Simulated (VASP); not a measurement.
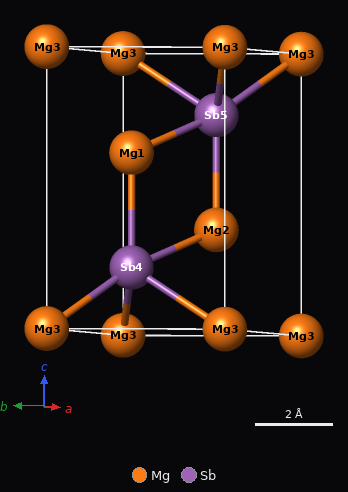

Figure 1. The structure as given in the input (ball-and-stick view of the cell of the calculation, seen at an oblique angle; atoms are numbered from 1 in the order of the input). Near neighbours in the crystal (not all of them lie inside the picture): Mg has 4 Sb at 2.90 to 3.01 Å; Mg has 6 Sb at 3.18 Å; Sb has 7 Mg at 2.90 to 3.18 Å.

Mg3Sb2: geometry relaxation (part 1 of 2)

The run: geometry relaxation of Mg3Sb2 (5 atoms in the cell). Method and program: Kohn-Sham DFT of a periodic cell, PBE, VASP PAW PBE potentials, minimal, no spin polarisation (VASP 6.6.1).

The structure derives from an entry of the Crystallography Open Database.

OSZICAR:
```
N       E                     dE             d eps       ncg     rms          rms(c)
DAV:   1     0.339507338642E+02    0.33951E+02   -0.38264E+03   288   0.633E+02
DAV:   2    -0.124630341027E+02   -0.46414E+02   -0.42445E+02   408   0.110E+02
DAV:   3    -0.151459532806E+02   -0.26829E+01   -0.26449E+01   372   0.294E+01
DAV:   4    -0.151828092827E+02   -0.36856E-01   -0.36840E-01   344   0.417E+00
DAV:   5    -0.151834514509E+02   -0.64217E-03   -0.64211E-03   364   0.614E-01    0.424E+00
RMM:   6    -0.146354835698E+02    0.54797E+00   -0.73291E-01   288   0.363E+00    0.241E+00
RMM:   7    -0.145354751856E+02    0.10001E+00   -0.77709E-01   288   0.371E+00    0.846E-01
RMM:   8    -0.145337161559E+02    0.17590E-02   -0.83510E-02   288   0.160E+00    0.305E-01
RMM:   9    -0.145316344535E+02    0.20817E-02   -0.13875E-02   288   0.691E-01    0.106E-01
RMM:  10    -0.145321157958E+02   -0.48134E-03   -0.34914E-03   288   0.327E-01    0.146E-01
RMM:  11    -0.145322490816E+02   -0.13329E-03   -0.55856E-04   296   0.161E-01    0.200E-01
RMM:  12    -0.145317293276E+02    0.51975E-03   -0.87424E-04   288   0.145E-01    0.141E-01
RMM:  13    -0.145317037152E+02    0.25612E-04   -0.20599E-04   288   0.744E-02    0.751E-02
RMM:  14    -0.145317052867E+02   -0.15715E-05   -0.11293E-05   288   0.255E-02    0.667E-02
RMM:  15    -0.145317049815E+02    0.30523E-06   -0.27876E-06   294   0.117E-02    0.482E-02
RMM:  16    -0.145317025264E+02    0.24551E-05   -0.24529E-06   288   0.727E-03    0.332E-02
RMM:  17    -0.145317019867E+02    0.53965E-06   -0.97999E-07   285   0.460E-03    0.247E-02
RMM:  18    -0.145317012584E+02    0.72830E-06   -0.18468E-06   287   0.568E-03    0.987E-03
RMM:  19    -0.145317012964E+02   -0.37919E-07   -0.39074E-07   240   0.293E-03
   1 F= -.14531701E+02 E0= -.14531255E+02  d E =-.145317E+02
       N       E                     dE             d eps       ncg     rms          rms(c)
DAV:   1    -0.145328329956E+02   -0.11317E-02   -0.18593E-02   340   0.858E-01    0.240E-02
RMM:   2    -0.145328862540E+02   -0.53258E-04   -0.82043E-04   288   0.177E-01    0.899E-03
RMM:   3    -0.145328909694E+02   -0.47154E-05   -0.96317E-05   288   0.625E-02    0.266E-03
RMM:   4    -0.145328927772E+02   -0.18078E-05   -0.14539E-05   293   0.269E-02    0.254E-03
RMM:   5    -0.145328931757E+02   -0.39849E-06   -0.33641E-06   294   0.133E-02    0.186E-03
RMM:   6    -0.145328932962E+02   -0.12053E-06   -0.56818E-07   238   0.583E-03    0.408E-04
RMM:   7    -0.145328933278E+02   -0.31560E-07   -0.11189E-07   194   0.256E-03
   2 F= -.14532893E+02 E0= -.14532447E+02  d E =-.119203E-02
       N       E                     dE             d eps       ncg     rms          rms(c)
DAV:   1    -0.145340635470E+02   -0.11703E-02   -0.16716E-01   312   0.257E+00    0.734E-02
RMM:   2    -0.145345168995E+02   -0.45335E-03   -0.73227E-03   288   0.532E-01    0.266E-02
RMM:   3    -0.145345529308E+02   -0.36031E-04   -0.86385E-04   288   0.188E-01    0.781E-03
RMM:   4    -0.145345676097E+02   -0.14679E-04   -0.12848E-04   293   0.810E-02    0.773E-03
RMM:   5    -0.145345705258E+02   -0.29161E-05   -0.30509E-05   297   0.400E-02    0.614E-03
RMM:   6    -0.145345711352E+02   -0.60942E-06   -0.49249E-06   291   0.176E-02    0.798E-04
RMM:   7    -0.145345713120E+02   -0.17674E-06   -0.11959E-06   271   0.838E-03    0.357E-04
RMM:   8    -0.145345713352E+02   -0.23196E-07   -0.23733E-07   211   0.366E-03
   3 F= -.14534571E+02 E0= -.14534132E+02  d E =-.287004E-02
       N       E                     dE             d eps       ncg     rms          rms(c)
DAV:   1    -0.145345773957E+02   -0.60838E-05   -0.14686E-03   356   0.241E-01    0.675E-03
RMM:   2    -0.145345822561E+02   -0.48604E-05   -0.69235E-05   288   0.504E-02    0.249E-03
RMM:   3    -0.145345828626E+02   -0.60654E-06   -0.84953E-06   289   0.182E-02    0.805E-04
RMM:   4    -0.145345830577E+02   -0.19512E-06   -0.13013E-06   282   0.786E-03    0.765E-04
RMM:   5    -0.145345831089E+02   -0.51141E-07   -0.25708E-07   208   0.377E-03
   4 F= -.14534583E+02 E0= -.14534145E+02  d E =-.288181E-02
       N       E                     dE             d eps       ncg     rms          rms(c)
DAV:   1    -0.145347284950E+02   -0.14544E-03   -0.29062E-03   324   0.290E-01    0.259E-02
RMM:   2    -0.145346966744E+02    0.31821E-04   -0.83953E-05   288   0.614E-02    0.143E-02
RMM:   3    -0.145346814075E+02    0.15267E-04   -0.41491E-05   288   0.327E-02    0.209E-03
RMM:   4    -0.145346814861E+02   -0.78536E-07   -0.43695E-06   288   0.140E-02    0.119E-03
RMM:   5    -0.145346814942E+02   -0.81441E-08   -0.55400E-07   276   0.611E-03
   5 F= -.14534681E+02 E0= -.14534252E+02  d E =-.983853E-04
```

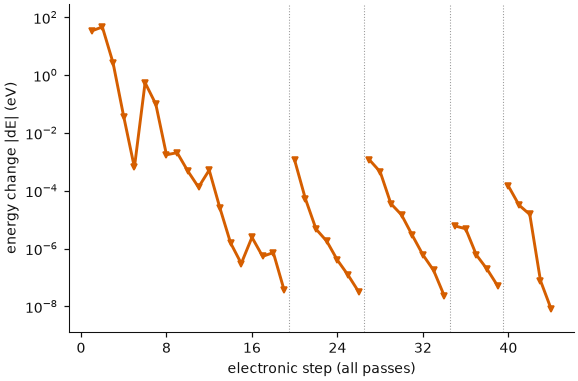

Figure 2. Convergence of the self-consistent field: energy change |dE| against the electronic step. Each stretch between dotted lines is the SCF of one geometry step of a relaxation. The 5 ionic steps take 5 to 19 electronic steps each. The density is held fixed in the first few steps, and dE rises again when its update begins.

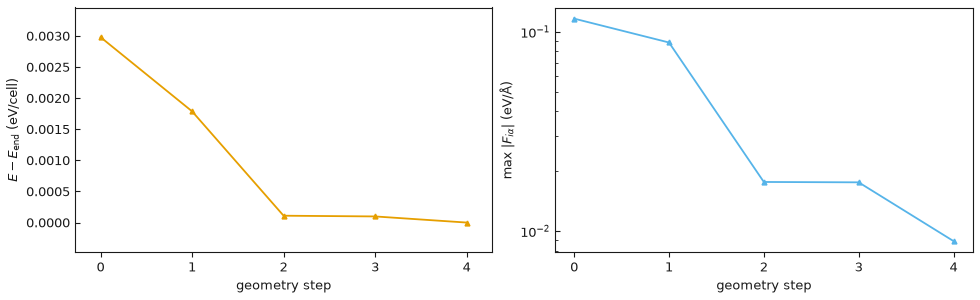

Figure 3. Progress of the relaxation, step by step (steps are counted from 0).

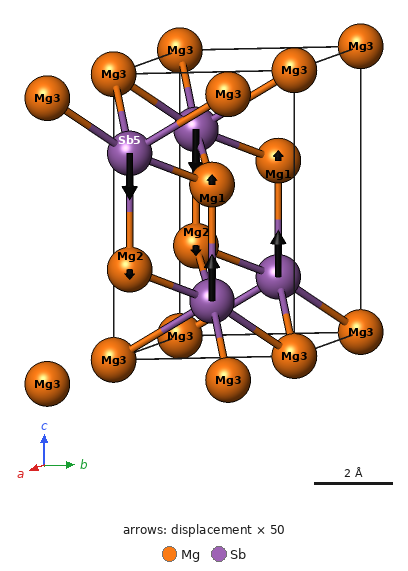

Figure 4. The starting structure with the displacements as black arrows, magnified 50 times (ball-and-stick view of the cell of the calculation, repeated 2 × 1 × 1, seen slightly off an axis). The largest moves relative to the cell, 0.024 Å, are those of Sb4 and Sb5. By element the largest moves are Sb 0.024 Å, Mg 0.006 Å. The drawn cell changes at constant volume: a = b 4.691 → 4.687 Å (−0.1 %), c 7.402 → 7.413 Å (+0.1 %). Distances before and after: Mg1–Sb4 3.012 → 2.997 Å, Mg3–Sb4 3.182 → 3.194 Å, Mg1–Sb5 2.905 → 2.893 Å. The space group stays P-3m1 (No. 164). The energy falls by 3.0 meV per cell of the calculation in 4 geometry steps. The largest force component goes from 0.12 to 0.0089 eV/Å. (Atoms are counted from 1 in the order of the input.)

Parts of OUTCAR:
```
EDIFF = 1E-7
   EDIFFG = -0.01
   ENCUT = 300
   GGA = PE
   IBRION = 2
   ISIF = 4
   ISMEAR = 0
   LASPH = True
   LREAL = False
   NELM = 80
   NSW = 40
   PREC = Accurate

 ion  position               nearest neighbor table
   1  0.333  0.667  0.632-   5 2.90   5 2.90   5 2.90   4 3.01   2 3.34   2 3.34   2 3.34
   2  0.667  0.333  0.368-   4 2.90   4 2.90   4 2.90   5 3.01   1 3.34   1 3.34   1 3.34
   3  0.000  0.000  0.000-   4 3.18   5 3.18   4 3.18   5 3.18   5 3.18   4 3.18
   4  0.333  0.667  0.226-   2 2.90   2 2.90   2 2.90   1 3.01   3 3.18   3 3.18   3 3.18
   5  0.667  0.333  0.774-   1 2.90   1 2.90   1 2.90   2 3.01   3 3.18   3 3.18   3 3.18

  LATTYP: Found a hexagonal cell.
 ALAT       =     4.6907860244
 C/A-ratio  =     1.5780311007

  Lattice vectors:

 A1 = (   4.6907860244,   0.0000000000,   0.0000000000)
 A2 = (  -2.3453930121,   4.0623398607,   0.0000000000)
 A3 = (   0.0000000000,   0.0000000000,   7.4022062331)

Analysis of symmetry for initial positions (statically):
=====================================================================
 Subroutine PRICEL returns:
 Original cell was already a primitive cell.

 Routine SETGRP: Setting up the symmetry group for a
 hexagonal supercell.

 Subroutine GETGRP returns: Found 12 space group operations
 (whereof 12 operations were pure point group operations)
 out of a pool of 24 trial point group operations.

The static configuration has the point symmetry D_3d.

Analysis of symmetry for dynamics (positions and initial velocities):
=====================================================================
 Subroutine PRICEL returns:
 Original cell was already a primitive cell.

 Routine SETGRP: Setting up the symmetry group for a
 hexagonal supercell.

 Subroutine GETGRP returns: Found 12 space group operations
 (whereof 12 operations were pure point group operations)
 out of a pool of 24 trial point group operations.

The dynamic configuration has the point symmetry D_3d.

 Subroutine INISYM returns: Found 12 space group operations
 (whereof 12 operations are pure point group operations),
 and found     1 'primitive' translations

----------------------------------------------------------------------------------------

                                     Primitive cell

  volume of cell :     141.0532

  direct lattice vectors                    reciprocal lattice vectors
     4.690786024  0.000000000  0.000000000     0.213183887  0.123081775  0.000000000
    -2.345393012  4.062339861  0.000000000     0.000000000  0.246163550  0.000000000
     0.000000000  0.000000000  7.402206233     0.000000000  0.000000000  0.135094858

  length of vectors
     4.690786024  4.690786024  7.402206233     0.246163550  0.246163550  0.135094858

  position of ions in fractional coordinates (direct lattice)
     0.333333333  0.666666667  0.632463852
     0.666666667  0.333333333  0.367536148
     0.000000000  0.000000000  0.000000000
     0.333333333  0.666666667  0.225566098
     0.666666667  0.333333333  0.774433902

  ion indices of the primitive-cell ions
   primitive index   ion index
                 1           1
                 2           2
                 3           3
                 4           4
                 5           5

----------------------------------------------------------------------------------------

 KPOINTS: k-points

Automatic generation of k-mesh.
 Grid dimensions read from file:
 generate k-points for:    5    5    3

 Generating k-lattice:

  Cartesian coordinates                     Fractional coordinates (reciprocal lattice)
     0.042636777  0.024616355  0.000000000     0.200000000 -0.000000000  0.000000000
     0.000000000  0.049232710  0.000000000     0.000000000  0.200000000  0.000000000
     0.000000000  0.000000000  0.045031619     0.000000000  0.000000000  0.333333333

  Length of vectors
     0.049232710  0.049232710  0.045031619

  Shift w.r.t. Gamma in fractional coordinates (k-lattice)
     0.000000000  0.000000000  0.000000000

 Subroutine IBZKPT returns following result:
 ===========================================

 Found     12 irreducible k-points:

 Following reciprocal coordinates:
            Coordinates               Weight
  0.000000  0.000000  0.000000      1.000000
  0.200000 -0.000000  0.000000      6.000000
  0.400000 -0.000000  0.000000      6.000000
  0.200000  0.200000  0.000000      6.000000
  0.400000  0.200000  0.000000      6.000000
  0.000000  0.000000  0.333333      2.000000
  0.200000 -0.000000  0.333333      6.000000
  0.000000  0.200000  0.333333      6.000000
  0.400000 -0.000000  0.333333      6.000000
  0.000000  0.400000  0.333333      6.000000
  0.200000  0.200000  0.333333     12.000000
  0.400000  0.200000  0.333333     12.000000
   k-points           NKPTS =     12   k-points in BZ     NKDIM =     12   number of bands    NBANDS=     12
   number of dos      NEDOS =    301   number of ions     NIONS =      5
   total plane-waves  NPLWV =  32928
   dimension x,y,z NGX =    28 NGY =   28 NGZ =   42
   dimension x,y,z NGXF=    56 NGYF=   56 NGZF=   84
   ions per type =               3   2
   NGX,Y,Z   is equivalent  to a cutoff of   9.92,  9.92,  9.43 a.u.
   NGXF,Y,Z  is equivalent  to a cutoff of  19.85, 19.85, 18.87 a.u.
 SYSTEM =  unknown system
   PREC   = accura    normal or accurate (medium, high low for compatibility)
   ISTART =      0    job   : 0-new  1-cont  2-samecut
   ICHARG =      2    charge: 1-file 2-atom 10-const
   ISPIN  =      1    spin polarized calculation?
   LNONCOLLINEAR =      F non collinear calculations
   LSORBIT =      F    spin-orbit coupling
   LASPH  =      T    aspherical Exc in radial PAW
   ENCUT  =  300.0 eV  22.05 Ry    4.70 a.u.   6.62  6.62 10.45*2*pi/ulx,y,z
   NELM   =     80;   NELMIN=  2; NELMDL= -5     # of ELM steps
   EDIFF  = 0.1E-06   stopping-criterion for ELM
   LREAL  =      F    real-space projection
   EDIFFG = -.1E-01   stopping-criterion for IOM
   NSW    =     40    number of steps for IOM
   IBRION =      2    ionic relax: 0-MD 1-quasi-New 2-CG
   NFREE  =      1    steps in history (QN), initial steepest desc. (CG)
   ISIF   =      4    stress and relaxation
   ISYM   =      2    0-nonsym 1-usesym 2-fastsym
   POTIM  = 0.5000    time-step for ionic-motion
   TEBEG  =    0.0;   TEEND  =   0.0 temperature during run
   PSTRESS=    0.0 pullay stress
   NELECT =      16.0000    total number of electrons
   NUPDOWN=      -1.0000    fix difference up-down
   EMIN   =  10.00;   EMAX   =-10.00  energy-range for DOS
   EFERMI =   0.00;   METHOD = LEGACY
   ISMEAR =     0;   SIGMA  =   0.03  broadening in eV -4-tet -1-fermi 0-gaus
   EFERMI_NEDOS =   21; number of points for ismear=-14 and -15
   IALGO  =     68    algorithm
   IMIX   =      4    mixing-type and parameters
     AMIX     =   0.40;   BMIX     =  1.00
     AMIX_MAG =   1.60;   BMIX_MAG =  1.00
  volume/ion in A,a.u.               =      28.21       190.37
  Fermi-wavevector in a.u.,A,eV,Ry     =   0.792478  1.497566  8.544747  0.628021
  Thomas-Fermi vector in A             =   1.898224
   LORBIT       =      0    0 simple, 1 ext, 2 COOP (PROOUT), +10 PAW based schemes
   GGA     = PE    functional components
   LHFCALC =     F    Hartree Fock is set to
   AEXX    =    0.0000 exact exchange contribution
   IVDW    =     0    specifies the selected vdW correction
   LEPSILON=     F    determine dielectric tensor
   LRPA    =     F    only Hartree local field effects (RPA)
 conjugate gradient relaxation of ions
 non-spin polarized calculation
 RMM-DIIS sequential band-by-band and
 Gauss-broadening in eV      SIGMA  =   0.03
  energy-cutoff  :      300.00
  volume of cell :      141.05
 maximum number of plane-waves:      1701
 NGX is ok and might be reduce to    28
   NGX = 13   NGY = 13   NGZ = 21

--------------------------------------- Ionic step        1  -------------------------------------------

 number of electron      15.9999998 magnetization

 Free energy of the ion-electron system (eV)
  ---------------------------------------------------
  ext. energy  EPLUGINS =         0.00000000
  ---------------------------------------------------
  free energy    TOTEN  =       -14.53170130 eV

  energy without entropy =      -14.53080847  energy(sigma->0) =      -14.53125488

------------------------ aborting loop because EDIFF is reached ----------------------------------------

  FORCE on cell =-STRESS in cart. coord.  units (eV):
  Direction    XX          YY          ZZ          XY          YZ          ZX
  --------------------------------------------------------------------------------------
  -------------------------------------------------------------------------------------
  Total       -1.9919824     -1.9919824     -1.9772572     -0.0000000     -0.0000000      0.0000000
  in kB      -22.6262725    -22.6262725    -22.4590144     -0.0000000     -0.0000000      0.0000000
  external PRESSURE =     -22.5705198 kB  Pullay stress =       0.0000000 kB

 VOLUME and BASIS-vectors are now :
 -----------------------------------------------------------------------------
  energy-cutoff  :      300.00
  volume of cell :      141.05
      direct lattice vectors                 reciprocal lattice vectors
     4.690786024  0.000000000  0.000000000     0.213183887  0.123081775  0.000000000
    -2.345393012  4.062339861  0.000000000     0.000000000  0.246163550  0.000000000
     0.000000000  0.000000000  7.402206233     0.000000000  0.000000000  0.135094858

 POSITION                                       TOTAL-FORCE (eV/Angst)
 -----------------------------------------------------------------------------------
     -0.00000      2.70823      4.68163         0.000000      0.000000      0.019319
      2.34539      1.35411      2.72058        -0.000000     -0.000000     -0.019319
      0.00000      0.00000      0.00000        -0.000000      0.000000      0.000000
     -0.00000      2.70823      1.66969         0.000000     -0.000000      0.116752
      2.34539      1.35411      5.73252        -0.000000      0.000000     -0.116752
```

Run time: the PBE relaxation behind this (5 atoms in its input) took 43 s (wall time) on one MPI rank of Intel Xeon Platinum 8488C (Sapphire Rapids). Command: `mpirun -np 1 vasp_std > vasp.out`. The host was shared, so the time is rough.
